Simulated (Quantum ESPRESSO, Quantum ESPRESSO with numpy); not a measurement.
## LiCl: Seebeck coefficient, 600 K against p-type doping, fitted and tested on a withheld row

The database entry behind the starting cell differs from later determinations by our own check (0.1 to 0.3 % short, probably kX units), so it need not match the best structure at ambient conditions.

System: LiCl, 1 Li and 1 Cl in the cell, space group Fm-3m. Cell as run: a = 3.627, b = 3.627, c = 3.627 Å, angles 60.0, 60.0, 60.0°, 2 atoms. From the study “Band extrema and thermoelectric coefficients of LiCl”.

Method: DFT LDA, scalar-relativistic, plane waves, PseudoDojo norm-conserving pseudopotentials (Quantum ESPRESSO 7.5). Settings shared by all rows: cutoff 74 Ry. Semilocal functionals usually give gaps that are too small, and light masses that are too light along with them.

Mean of the diagonal.

Computed values, one withheld:

| p-type doping (cm⁻³) | Seebeck coefficient, 600 K (μV/K) |
| --- | --- |
| 1.000e17 | 1043.6 |
| 1.000e18 | 845.2 |
| 3.000e18 | 750.5 |
| 1.000e19 | ? |
| 3.000e19 | 552.2 |
| 1.000e20 | 448.7 |
| 3.000e20 | 354.7 |
| 1.000e21 | 253.5 |

Q: Choose a law, fit it, and give the withheld Seebeck coefficient, 600 K (p-type doping = 1.000e19 cm⁻³).

**Law.** For a non-degenerate semiconductor the Seebeck coefficient moves by (k/e) ln 10 = 198 μV/K for each decade of carriers, a straight line in log10 n. Only rows with |S| over 200 μV/K (a picked bound, near the onset of degeneracy) and past any maximum of |S| are used. In symbols, S = c0 + c1 log10 n, with Seebeck coefficient, 600 K in μV/K.

**Fit.** Least squares on 7 rows: the means are 19.2044 for log10 n and 606.914 for the value; the sums about the means are Sxx = 12.39 and Sxy = -2450.41. So c1 = Sxy/Sxx = -197.773 and c0 = 606.914 − c1 × 19.2044 = 4405.03.

| p-type doping (cm⁻³) | log10 n | computed | fit | computed − fit |
| --- | --- | --- | --- | --- |
| 1.000e17 | 17 | 1043.6 | 1042.89 | 0.71 |
| 1.000e18 | 18 | 845.2 | 845.12 | 0.08 |
| 3.000e18 | 18.477 | 750.5 | 750.78 | -0.28 |
| 3.000e19 | 19.477 | 552.2 | 553.01 | -0.81 |
| 1.000e20 | 20 | 448.7 | 449.57 | -0.87 |
| 3.000e20 | 20.477 | 354.7 | 355.23 | -0.53 |
| 1.000e21 | 21 | 253.5 | 251.80 | 1.70 |

The slope is -198 μV/K a decade, 100 % of the non-degenerate 198.

**Prediction.** At p-type doping = 1.000e19 cm⁻³, log10 n = 19, so the law predicts 647.34 μV/K. The computed value is 646.8 μV/K, 0.54 below the prediction (0.1 % of it). The row lies between fitted rows, so this is an interpolation. The miss is smaller than the rms residual of the fit, 0.86.

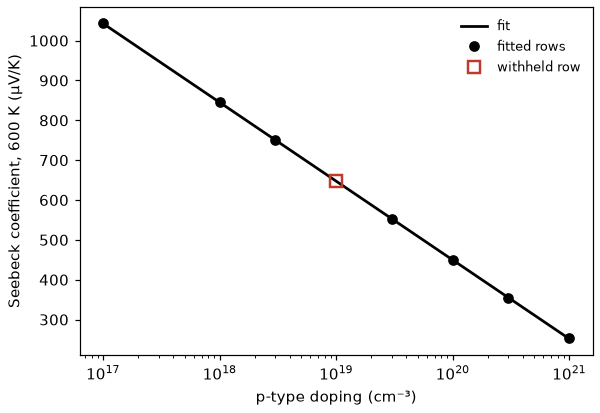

The rows, the fitted law and the withheld row.

Measured cost of this study's runs, whether or not they are used above (Quantum ESPRESSO's pw.x, LDA, LiCl, 2 atoms, cutoff 74 Ry), all on 4 MPI ranks of Intel Xeon Platinum 8259CL at 2.50GHz (Skylake/Cascade Lake), shared host:

| run | k-mesh | dense mesh | runs | wall time |
| --- | --- | --- | --- | --- |
| SCF | 6×6×6 | – | 1 | 2.7 s |
| SCF | 8×8×8 | – | 1 | 4.4 s |
| states at fixed density | 22×22×22 | 22×22×22 | 1 | 34 s |
| bands at fixed density | – | – | 3 | 3.2 to 23 s each |

Each time is that of one step. Some steps read the files of earlier runs, which need not all be listed here.

[Hosts, paths, dates, database ids (printed as entryN), source tags and the programs' standing remarks are cut or masked in the printed files.]
